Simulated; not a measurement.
# SnO2: a test of stability by relaxation, part 2 of 4

This session takes SnO2 and sets out to disturb the structure and relax it again.

DFT r2SCAN, scalar-relativistic, plane waves, PAW. The steps go on from the part before.

**5. Relaxation of the disturbed structure**

The input, input.yaml:

```yaml
crystal:
  lattice:
    - [4.7598181014, 0.0, 0.0]
    - [0.0, 4.7600576247, 0.0]
    - [0.0, 0.0, 3.2007107602]
  atoms:
    - { symbol: Sn, position: [0.5087182253, 0.4894332, 0.5043346046] }
    - { symbol: Sn, position: [0.0087182253, -0.0105668, 0.0043346046] }
    - { symbol: O, position: [0.3015032432, 0.3112416276, -0.0021673023] }
    - { symbol: O, position: [0.8015032432, 0.1993251724, 0.4978326977] }
    - { symbol: O, position: [0.1897785316, 0.8112416276, 0.4978326977] }
    - { symbol: O, position: [0.6897785316, 0.6993251724, -0.0021673023] }
basis:
  ecutwfc: 500
kpoints:
  mp_grid: { grid: [6, 6, 8] }
hamiltonian:
  xc: r2scan
scf:
  occupations: { method: gaussian, width: 0.05 }
output:
  forces: true
  stress: true
  eigenvalues: true
  write_density: true
  write_potential: true
  elf: true
  volumetric_format: npy
relax:
  adjacent_minimum: "off"
  f_tol: 0.01
  max_steps: 80
  cell: { stress_tol: 0.1 }
```

The run is started by

```console
$ dft run input.yaml --threads 1 --pin off --max-ram 2560MiB --backend cpu --events-out ev --progress --plain --runs-dir out
```

The program printed:

```text
Warning: RAYON_NUM_THREADS=1 ignored (pool sized by the plan → 1); use --threads N
Engine: dft, aarch64-unknown-linux-gnu
Pseudopotentials: kind: paw
Pseudopotential: Sn, paw, valence charge 14, recommended cutoff 500 eV (meta_gga), Sn.paw
Pseudopotential: O, paw, valence charge 6, recommended cutoff 500 eV (meta_gga), O.paw
Functional definition: r2SCAN
  parameter k0 = 0.174
  parameter k1 = 0.065
  parameter a1 = 4.9479
  exchange = r2scan_x(k0 = k0, k1 = k1, a1 = a1)
  correlation = r2scan_c
Crystal: 6 atoms, lattice volume = 72.519 Å³
Basis set: ecut = 500 eV, 1867 PW (Γ), exchange–correlation on 144×144×96 points (64 copies of the dense FFT grid, shifted against one another)
Bands: 32, of which v1, the nominal top of the filled ones, is band 26 counted from 1 (25 counted from 0)
Symmetry: 1 space group operations
Space group: P1 (ITA 1), of the structure as read, at distance tolerance 4.2e-5 Å
k-points: 148 of 288 (time reversal used)
Non-local potential: Sn, projectors of the file, l = 0: 2, l = 1: 2, l = 2: 2, l = 3: 2
Non-local potential: O, projectors of the file, l = 0: 2, l = 1: 2, l = 2: 1
PAW form: soft (Blöchl's): semilocal exchange-correlation on the pseudo side does not see the compensation charge
PAW frozen core: Sn, regenerated for the run's functional (the file was generated under x = pbe(κ = 0.804, μ = 0.2195149727645171), c = pbe(β = 0.06672455060314922))
PAW frozen core: O, regenerated for the run's functional (the file was generated under x = pbe(κ = 0.804, μ = 0.2195149727645171), c = pbe(β = 0.06672455060314922))
PAW one-centre angular grid: Sn, 590 points (default); XC on 249 of its mesh's 2787 points in the sphere
PAW one-centre angular grid: O, 302 points (default); XC on 160 Gauss nodes
Initial density: superposition of atomic densities (neutral atoms: chi_scale 0, normalization atom), corrected by the library's trained network
Initial wavefunctions: pseudopotential atomic-orbital guess
Functional: x = r2scan, c = r2scan; τ floored in thin density (d = 2e-4 eV/Å³)
SCF iter   1: F=—  HF=-14352.171928 eV  |F-HF|=—  |Δ(HF+E_count)|=         —  Δρ=1.03e-2  dr2=5.69e-2  dr2_τ=2.74e-1  ethr=1.77e-3  ⟨swp⟩=6.0  Hψ=20705  notcnv=0  defer=27
preconditioner: auto → Resta (q_TF=auto, 2.581 Å⁻¹)  ε∞=3.3  [insulator: Δε(μ)=1.830 eV  Ē_g=20.808 eV  σ=0.050 eV  W_gap=1.00  n_scr=18 (ndim 8)  ℏωp=31.4 eV  f_vac=0.028  D(μ)=0.00/eV (n_scr^D=0)  ε∞_Penn≈3.3]
SCF iter   2: F=—  HF=-14352.276127 eV  |F-HF|=—  |Δ(HF+E_count)|=   1.04e-1  Δρ=6.13e-3  dr2=1.50e-2  dr2_τ=1.02e-3  ethr=1.10e-4  ⟨swp⟩=2.0  Hψ=8913  notcnv=0  defer=262
SCF iter   3: F=—  HF=-14352.275213 eV  |F-HF|=—  |Δ(HF+E_count)|=   9.14e-4  Δρ=9.03e-4  dr2=5.37e-4  dr2_τ=1.09e-4  ethr=2.88e-5  ⟨swp⟩=1.0  Hψ=4474  notcnv=0  defer=262
SCF iter   4: F=—  HF=-14352.275288 eV  |F-HF|=—  |Δ(HF+E_count)|=   7.51e-5  Δρ=3.48e-4  dr2=6.29e-5  dr2_τ=9.07e-6  ethr=1.03e-6  ⟨swp⟩=2.2  Hψ=6734  notcnv=0  defer=262
SCF iter   5: F=—  HF=-14352.275286 eV  |F-HF|=—  |Δ(HF+E_count)|=   1.87e-6  Δρ=1.15e-4  dr2=8.75e-6  dr2_τ=1.16e-6  ethr=1.21e-7  ⟨swp⟩=2.0  Hψ=6557  notcnv=0  defer=262
SCF iter   6: F=—  HF=-14352.275287 eV  |F-HF|=—  |Δ(HF+E_count)|=   7.65e-7  Δρ=4.36e-5  dr2=1.54e-6  dr2_τ=8.74e-8  ethr=1.68e-8  ⟨swp⟩=2.0  Hψ=6213  notcnv=0  defer=262
SCF iter   7: F=-14352.275287 eV  HF=-14352.275287 eV  |F-HF|=1.90e-8  |Δ(HF+E_count)|=   2.81e-7  Δρ=9.30e-6  dr2=6.49e-8  dr2_τ=7.47e-9  ethr=1.92e-10  ⟨swp⟩=13.2  Hψ=38376  notcnv=0
SCF 1 converged in 7 iterations: F = -14352.275287 eV  dr2 = 6.49e-8
relax step   1: F+E_penalty+E_count = -14352.27528663 eV  Δ(F+E_penalty+E_count) = +0.000e0 eV  max|allowed force component| = 1.165e0 eV/Å  Δτ_max = 0.0000 Å  P = +1.166 GPa  Ω = 72.519 Å³  (7 SCF iters, dr2 threshold 1.00e-7 eV, accepted)
Crystal: 6 atoms, lattice volume = 72.468 Å³
Basis set: ecut = 500 eV, 1861 PW (Γ), exchange–correlation on 144×144×96 points (64 copies of the dense FFT grid, shifted against one another)
Initial density: handed on by an earlier stage of this run
Initial wavefunctions: those handed on with the density
iter 1 solved again at ethr=2.76e-5 eV; its pass at ethr=3.10e-3 eV (dr2=1.43e-2 eV) is discarded
SCF iter   1: F=—  HF=-14352.369479 eV  |F-HF|=—  |Δ(HF+E_count)|=         —  Δρ=5.17e-3  dr2=1.47e-2  dr2_τ=9.93e-2  ethr=2.76e-5  ⟨swp⟩=1.8  Hψ=22779  notcnv=0
preconditioner: auto → Resta (q_TF=auto, 2.581 Å⁻¹)  ε∞=3.3  [insulator: Δε(μ)=1.765 eV  Ē_g=20.770 eV  σ=0.050 eV  W_gap=1.00  n_scr=18 (ndim 8)  ℏωp=31.5 eV  f_vac=0.029  D(μ)=0.00/eV (n_scr^D=0)  ε∞_Penn≈3.3]
SCF iter   2: F=—  HF=-14352.378032 eV  |F-HF|=—  |Δ(HF+E_count)|=   8.55e-3  Δρ=2.32e-3  dr2=2.42e-3  dr2_τ=2.45e-4  ethr=2.76e-5  ⟨swp⟩=2.0  Hψ=9463  notcnv=0
SCF iter   3: F=—  HF=-14352.377888 eV  |F-HF|=—  |Δ(HF+E_count)|=   1.44e-4  Δρ=7.85e-4  dr2=3.96e-4  dr2_τ=5.72e-5  ethr=4.65e-6  ⟨swp⟩=2.0  Hψ=8304  notcnv=0
SCF iter   4: F=—  HF=-14352.377922 eV  |F-HF|=—  |Δ(HF+E_count)|=   3.34e-5  Δρ=3.30e-4  dr2=6.15e-5  dr2_τ=8.16e-6  ethr=7.61e-7  ⟨swp⟩=2.7  Hψ=8059  notcnv=0
SCF iter   5: F=—  HF=-14352.377928 eV  |F-HF|=—  |Δ(HF+E_count)|=   6.04e-6  Δρ=7.73e-5  dr2=5.00e-6  dr2_τ=2.99e-7  ethr=1.18e-7  ⟨swp⟩=2.1  Hψ=6727  notcnv=0
SCF iter   6: F=-14352.377928 eV  HF=-14352.377928 eV  |F-HF|=8.36e-8  |Δ(HF+E_count)|=   3.66e-7  Δρ=2.35e-5  dr2=2.33e-7  dr2_τ=3.07e-8  ethr=1.15e-9  ⟨swp⟩=9.6  Hψ=38305  notcnv=0
SCF 2 converged in 6 iterations: F = -14352.377928 eV  dr2 = 2.33e-7
relax step   2: F+E_penalty+E_count = -14352.37792835 eV  Δ(F+E_penalty+E_count) = -1.026e-1 eV  max|allowed force component| = 7.089e-1 eV/Å  Δτ_max = 0.0299 Å  P = +0.376 GPa  Ω = 72.468 Å³  energy of the carried Pulay correction = +2.594e-5 eV  (6 SCF iters, dr2 threshold 6.00e-7 eV, accepted)
Crystal: 6 atoms, lattice volume = 72.508 Å³
iter 1 solved again at ethr=8.47e-5 eV; its pass at ethr=3.10e-3 eV (dr2=4.40e-2 eV) is discarded
SCF iter   1: F=—  HF=-14352.407806 eV  |F-HF|=—  |Δ(HF+E_count)|=         —  Δρ=1.10e-2  dr2=4.62e-2  dr2_τ=2.07e-1  ethr=8.47e-5  ⟨swp⟩=1.3  Hψ=23439  notcnv=0
preconditioner: auto → Resta (q_TF=auto, 2.581 Å⁻¹)  ε∞=3.3  [insulator: Δε(μ)=1.746 eV  Ē_g=20.780 eV  σ=0.050 eV  W_gap=1.00  n_scr=18 (ndim 8)  ℏωp=31.4 eV  f_vac=0.030  D(μ)=0.00/eV (n_scr^D=0)  ε∞_Penn≈3.3]
SCF iter   2: F=—  HF=-14352.427746 eV  |F-HF|=—  |Δ(HF+E_count)|=   1.99e-2  Δρ=4.48e-3  dr2=6.16e-3  dr2_τ=5.01e-4  ethr=8.47e-5  ⟨swp⟩=2.7  Hψ=9806  notcnv=0
SCF iter   3: F=—  HF=-14352.427690 eV  |F-HF|=—  |Δ(HF+E_count)|=   5.57e-5  Δρ=1.38e-3  dr2=8.48e-4  dr2_τ=1.03e-4  ethr=1.18e-5  ⟨swp⟩=3.0  Hψ=8904  notcnv=0
SCF iter   4: F=—  HF=-14352.427940 eV  |F-HF|=—  |Δ(HF+E_count)|=   2.50e-4  Δρ=6.43e-4  dr2=2.52e-4  dr2_τ=4.01e-5  ethr=1.63e-6  ⟨swp⟩=2.2  Hψ=8204  notcnv=0
SCF iter   5: F=—  HF=-14352.427937 eV  |F-HF|=—  |Δ(HF+E_count)|=   2.54e-6  Δρ=1.43e-4  dr2=1.83e-5  dr2_τ=8.47e-7  ethr=4.85e-7  ⟨swp⟩=2.3  Hψ=6624  notcnv=0
SCF iter   6: F=—  HF=-14352.427939 eV  |F-HF|=—  |Δ(HF+E_count)|=   1.34e-6  Δρ=6.50e-5  dr2=2.34e-6  dr2_τ=3.83e-7  ethr=3.52e-8  ⟨swp⟩=2.0  Hψ=8216  notcnv=0
SCF iter   7: F=-14352.427939 eV  HF=-14352.427939 eV  |F-HF|=8.35e-8  |Δ(HF+E_count)|=   1.36e-7  Δρ=2.13e-5  dr2=2.21e-7  dr2_τ=2.88e-8  ethr=1.15e-9  ⟨swp⟩=11.5  Hψ=38406  notcnv=0
SCF 3 converged in 7 iterations: F = -14352.427939 eV  dr2 = 2.21e-7
  Residual-converged pass: ⟨swp⟩=1.0  Hψ=5332  notcnv=0  max |occ|·‖R‖ = 7.1e-9 eV (tolerance 1.0e-8 eV)  dr2=2.21e-7  dr2_τ=2.88e-8  dr2_onsite=7.60e-8  max |Δocc| = 2.8e-147
relax step   3: F+E_penalty+E_count = -14352.42793869 eV  Δ(F+E_penalty+E_count) = -5.001e-2 eV  max|allowed force component| = 1.105e-2 eV/Å  Δτ_max = 0.0515 Å  P = +0.018 GPa  Ω = 72.508 Å³  energy of the carried Pulay correction = +5.386e-6 eV  (7 SCF iters, dr2 threshold 6.00e-7 eV, accepted)
Crystal: 6 atoms, lattice volume = 72.523 Å³
iter 1 solved again at ethr=3.50e-8 eV; its pass at ethr=3.10e-3 eV (dr2=1.82e-5 eV) is discarded
SCF iter   1: F=—  HF=-14352.427936 eV  |F-HF|=—  |Δ(HF+E_count)|=         —  Δρ=2.28e-4  dr2=1.81e-5  dr2_τ=1.93e-4  ethr=3.50e-8  ⟨swp⟩=2.1  Hψ=23072  notcnv=0
preconditioner: auto → Resta (q_TF=auto, 2.581 Å⁻¹)  ε∞=3.3  [insulator: Δε(μ)=1.767 eV  Ē_g=20.785 eV  σ=0.050 eV  W_gap=1.00  n_scr=18 (ndim 8)  ℏωp=31.4 eV  f_vac=0.030  D(μ)=0.00/eV (n_scr^D=0)  ε∞_Penn≈3.3]
SCF iter   2: F=—  HF=-14352.427948 eV  |F-HF|=—  |Δ(HF+E_count)|=   1.17e-5  Δρ=1.11e-4  dr2=4.63e-6  dr2_τ=2.64e-7  ethr=3.48e-8  ⟨swp⟩=2.0  Hψ=8564  notcnv=0
SCF iter   3: F=—  HF=-14352.427947 eV  |F-HF|=—  |Δ(HF+E_count)|=   4.31e-7  Δρ=2.53e-5  dr2=3.15e-7  dr2_τ=5.80e-8  ethr=8.91e-9  ⟨swp⟩=2.8  Hψ=8348  notcnv=0
SCF iter   4: F=—  HF=-14352.427947 eV  |F-HF|=—  |Δ(HF+E_count)|=   1.35e-7  Δρ=1.16e-5  dr2=6.83e-8  dr2_τ=1.10e-8  ethr=6.05e-10  ⟨swp⟩=2.3  Hψ=7348  notcnv=0
SCF iter   5: F=-14352.427947 eV  HF=-14352.427947 eV  |F-HF|=1.42e-10  |Δ(HF+E_count)|=   4.08e-9  Δρ=4.19e-6  dr2=9.05e-9  dr2_τ=1.21e-9  ethr=6.10e-11  ⟨swp⟩=9.3  Hψ=29235  notcnv=0
SCF 4 converged in 5 iterations: F = -14352.427947 eV  dr2 = 9.05e-9
relax step   4: F+E_penalty+E_count = -14352.42794722 eV  Δ(F+E_penalty+E_count) = -8.529e-6 eV  max|allowed force component| = 4.537e-3 eV/Å  Δτ_max = 0.0012 Å  P = -0.014 GPa  Ω = 72.523 Å³  energy of the carried Pulay correction = -2.388e-6 eV  (5 SCF iters, dr2 threshold 3.17e-8 eV, accepted)
Initial wavefunctions: pseudopotential atomic-orbital guess (no wavefunctions were taken with the density)
iter 1 solved again at ethr=2.78e-8 eV; its pass at ethr=3.10e-3 eV (dr2=1.45e-5 eV) is discarded
SCF iter   1: F=—  HF=-14352.427945 eV  |F-HF|=—  |Δ(HF+E_count)|=         —  Δρ=4.55e-6  dr2=9.55e-9  dr2_τ=1.54e-9  ethr=2.78e-8  ⟨swp⟩=3.4  Hψ=34608  notcnv=0
SCF iter   2: F=—  HF=-14352.427947 eV  |F-HF|=—  |Δ(HF+E_count)|=   1.90e-6  Δρ=2.28e-6  dr2=2.50e-9  dr2_τ=3.66e-10  ethr=1.84e-11  ⟨swp⟩=3.2  Hψ=10078  notcnv=0
SCF iter   3: F=—  HF=-14352.427947 eV  |F-HF|=—  |Δ(HF+E_count)|=   1.14e-9  Δρ=1.18e-6  dr2=7.59e-10  dr2_τ=6.35e-11  ethr=4.81e-12  ⟨swp⟩=2.5  Hψ=6484  notcnv=0
SCF iter   4: F=-14352.427947 eV  HF=-14352.427947 eV  |F-HF|=0.00e0  |Δ(HF+E_count)|=  6.66e-10  Δρ=2.13e-7  dr2=2.83e-11  dr2_τ=5.07e-12  ethr=1.00e-12  ⟨swp⟩=8.5  Hψ=27015  notcnv=0
SCF 5 converged in 4 iterations: F = -14352.427947 eV  dr2 = 2.83e-11
relax step   5: F+E_penalty+E_count = -14352.42794733 eV  Δ(F+E_penalty+E_count) = -1.093e-7 eV  max|allowed force component| = 4.573e-3 eV/Å  Δτ_max = 0.0000 Å  P = -0.016 GPa  Ω = 72.523 Å³  stress off target by 6.73e-2 GPa  SCF on the basis re-selected at this cell (its energy is not comparable with the rows above)  (4 SCF iters)
basis re-selected at this cell: Δ(F+E_penalty+E_count) = -1.093e-7 eV, ΔP = -0.002 GPa vs the last step (what re-selecting the basis moved, of the pressure what is left beyond the Pulay correction that the steps carried, after the strain that the cell walked since its last selection, with what the two solves' SCF thresholds leave and, on support functions, any second-order correction that the steps lacked; it is no measure of the basis error at this ecutwfc). This SCF's stress stands 6.73e-2 GPa from its target on what of the cell is left free (relax.cell.stress_tol is 1.00e-1 GPa) and its largest allowed force component is 4.57e-3 eV/Å (relax.f_tol is 1.00e-2 eV/Å): within both
SCF converged after 4 iterations
Free energy (F): -14352.427947 eV
Harris-Foulkes:  -14352.427947 eV  (|F-HF|=0.00e0)
Internal energy: -14352.427947 eV  (E = F + TS)
E sigma→0 (E₀):  -14352.427947 eV
Fermi energy:    9.763795 eV
--- Per-component energies (eV) ---
  E_band       = -164.953462
  E_kinetic    = 1085.735537
  E_local      = -2885.437869  (includes V_loc(G=0)·N_el)
  E_nonlocal   = 131.539713
  E_hartree    = 1502.027608
  E_xc         = -1035.809541
  E_vxc        = -622.677034  (∫ρ·V_xc dr)
  E_paw        = -8986.290033  (= ΣΔE_a)
  E_vpaw       = -917.469688  (= ΣTr[D̂ρ^β])
  E_aug_tail   = 0.003910  (compensation charges beyond the density's cutoff)
  E_vtau       = 39.296844  (kinetic-family band-sum trace: ∫τ·v_τ [+ j·A + Jᵃ·Aᵃ] dr)
  E_ewald      = -4165.540148
  E_core_change = 1.342876  (= ΣΔE_core)
  E_smearing   = -0.000000  (= −TS)
  E_closure    = 0.000000  (closes the sum)
  Σ components = -14352.427947   (vs F -14352.427947, Δ=0.00e0)
--- Forces (eV/Å), atoms counted from 1 ---
  atom   1  Sn    -0.00072272     0.00040948     0.00147973
  atom   2  Sn     0.00125701    -0.00142932     0.00137681
  atom   3  O     -0.00261013    -0.00166224    -0.00070108
  atom   4  O     -0.00437967     0.00440604    -0.00153729
  atom   5  O      0.00457234    -0.00436686     0.00027356
  atom   6  O      0.00188167     0.00264458    -0.00089153
  max |Σ_I F_I| component: 1.67e-6 eV/Å
--- Stress (GPa, compression-positive) ---
        0.011643      -0.038934      -0.003532
       -0.038934       0.007602       0.004425
       -0.003532       0.004425      -0.067051
  P = ⅓ Tr σ = -0.0159 GPa (-0.159 kbar)
--- Band table (eV; the first three rows and the last of 148) ---
  k-point 0: bands = ["-12.8777", "-11.9929", "-11.7014", "-11.6842", "-11.6835", "-11.6304", "-11.5595", "-11.4756", "-11.4425", "-11.4423", "-10.8094", "-9.1448", "-9.1425", "-7.1859", "0.8355", "4.8648", "4.8655", "4.9826", "5.7586", "6.9220", "7.0032", "7.6754", "7.6772", "8.1131", "8.1144", "8.8803", "10.6473", "15.6942", "15.9262", "15.9275", "20.0173", "20.3313"]
  k-point 1: bands = ["-12.8013", "-11.8917", "-11.8652", "-11.8642", "-11.6744", "-11.6503", "-11.5534", "-11.4760", "-11.4627", "-11.4624", "-10.7392", "-8.8702", "-8.8682", "-7.3120", "0.8385", "4.8572", "5.0087", "5.0093", "5.8621", "5.9522", "6.9000", "7.1120", "7.1138", "8.1456", "8.1468", "8.7491", "11.5845", "16.0196", "16.5846", "16.5858", "19.1343", "21.1738"]
  k-point 2: bands = ["-12.5982", "-12.2159", "-12.2146", "-11.7560", "-11.6335", "-11.6032", "-11.5375", "-11.4994", "-11.4992", "-11.4784", "-10.4732", "-8.2933", "-8.2918", "-7.6998", "0.8979", "4.3735", "4.6893", "5.3521", "5.3523", "6.1081", "6.1098", "6.1637", "6.4295", "8.0403", "8.0418", "8.3783", "13.2263", "16.5051", "18.0583", "18.0594", "18.5039", "21.4625"]
  k-point 147: bands = ["-12.6098", "-12.6082", "-12.0941", "-12.0933", "-11.5493", "-11.5491", "-11.4928", "-11.4924", "-11.4531", "-11.4528", "-8.9745", "-8.9724", "-7.6364", "-7.6356", "1.0326", "1.0337", "3.9181", "3.9194", "6.3759", "6.3769", "6.5405", "6.5406", "7.9310", "7.9315", "8.0311", "8.0333", "14.3926", "14.3927", "18.5289", "18.5302", "20.7713", "20.7720"]
--- Relaxed structure (4 steps of the walk, 4 accepted, 1 SCFs on fresh bases) ---
  F+E_penalty+E_count = -14352.42794733 eV   max|allowed force component| = 4.573e-3 eV/Å   (the final SCF, on the basis selected at the relaxed cell)
  cell:  # Å, volume = 72.5232 Å³
    - [4.759360629670529, 0.00046732563883589726, 0.00011799899407186507]
    - [0.0004673491555705296, 4.75953951310817, -0.00014725418846121095]
    - [7.934770656624625e-5, -9.90152016325687e-5, 3.2015726688777457]
  atoms:
    - { symbol: Sn, position: [0.4999978613092837, 0.5000071314636558, 0.49998579080620204] }
    - { symbol: Sn, position: [-1.6940671407959032e-5, 2.0563234602236095e-5, -1.6116728433476264e-5] }
    - { symbol: O, position: [0.30596435918919096, 0.3059148206739169, 5.726569772066136e-6] }
    - { symbol: O, position: [0.8059548735159929, 0.19405244934746885, 0.5000415462033527] }
    - { symbol: O, position: [0.1940263636635726, 0.8059557951671672, 0.4999696353240717] }
    - { symbol: O, position: [0.694073483193368, 0.6940492401131887, 1.3417825034766505e-5] }
```

It took 7.1 min on 1 thread of Arm Neoverse V1, shared host; peak memory 0.7 GiB.

Step by step:

```
step  energy from step 1 (eV/cell)  largest force component (eV/Å)  pressure (GPa)  volume (Å³)
   1                        0.0000                          1.1646            1.17        72.52
   2                       -0.1026                          0.7089            0.38        72.47
   3                       -0.1527                          0.0111            0.02        72.51
   4                       -0.1527                          0.0045           -0.01        72.52
   5                       -0.1527                          0.0046           -0.02        72.52
```

Step 1 is the start. Step 5 repeats the geometry before it on a plane-wave basis chosen anew for that cell, so its energy need not be comparable with the rows above.

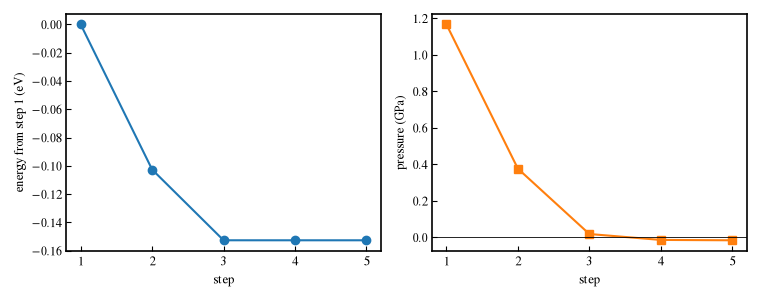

Energy and pressure along the relaxation.

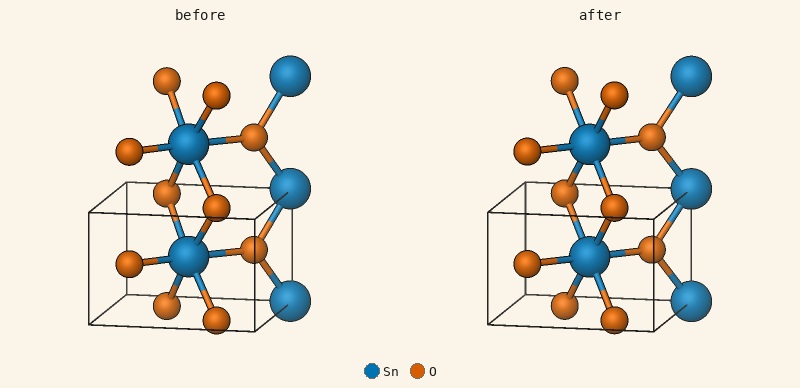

The structure before (left) and after (right) the relaxation, drawn at the same scale. The change is too small to see at this scale.

|  | before | after | change |
| --- | --- | --- | --- |
| a (Å) | 4.760 | 4.759 | 0.0 % |
| b (Å) | 4.760 | 4.760 | 0.0 % |
| c (Å) | 3.201 | 3.202 | 0.0 % |
| γ (°) | 90.00 | 89.99 | 0.0 % |
| volume (Å³/atom) | 12.09 | 12.09 | 0.0 % |
| shortest distance (Å) | 1.962 | 2.059 | +5.0 % |
| space group (0.01 Å) | P1 | P4_2/mnm | changed |

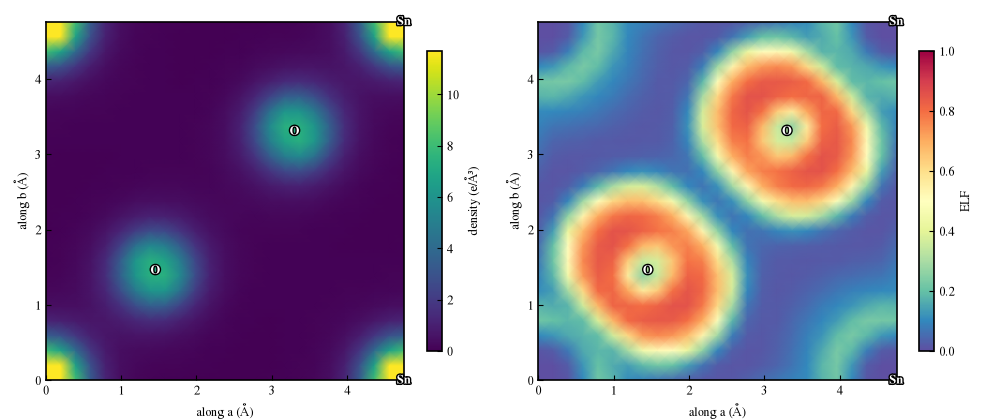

Density (left) and ELF (right) in a lattice plane of the grid's cell (edges 4.76 and 4.76 Å, at 0.000 of the third edge), which holds Sn and O. Only atoms in the plane are labelled; the density scale stops at 11.70 e/Å³. Both are smooth fields of the valence electrons: close to the nuclei they are not physical.

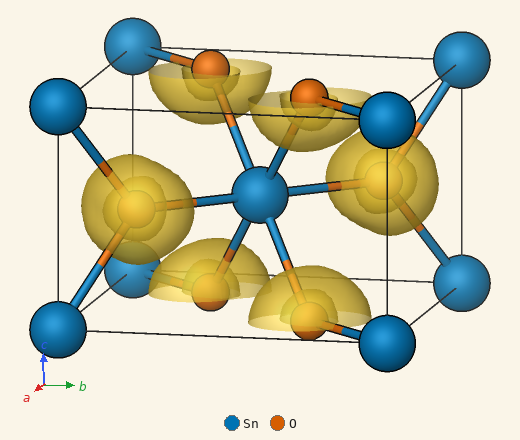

Surface of ELF = 0.76, drawn in one cell.

Outside the cores ELF peaks at 0.85 beside O, off the lines to its neighbours, 0.6 Å from O; 0.82 in the shell around O, 0.7 Å from O.

**6. Breaking the symmetry**

All atoms moved at random, sigma 0.05 Å a component. Displacements in the unstrained cell, with the mean shift removed:

```
atom  ux (Å)  uy (Å)  uz (Å)
 Sn1  -0.050  -0.041  -0.028
 Sn2   0.088  -0.005  -0.054
  O3   0.024   0.038   0.081
  O4   0.012  -0.048  -0.016
  O5  -0.002   0.006   0.000
  O6  -0.072   0.051   0.017
```

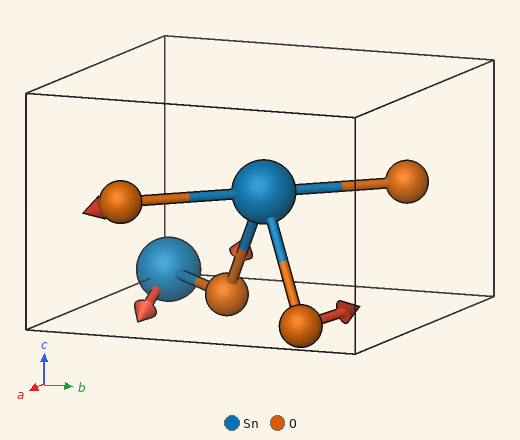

The displacements as arrows, enlarged. Each atom of the cell is drawn once.

(Part 2 of 4 ends here.)
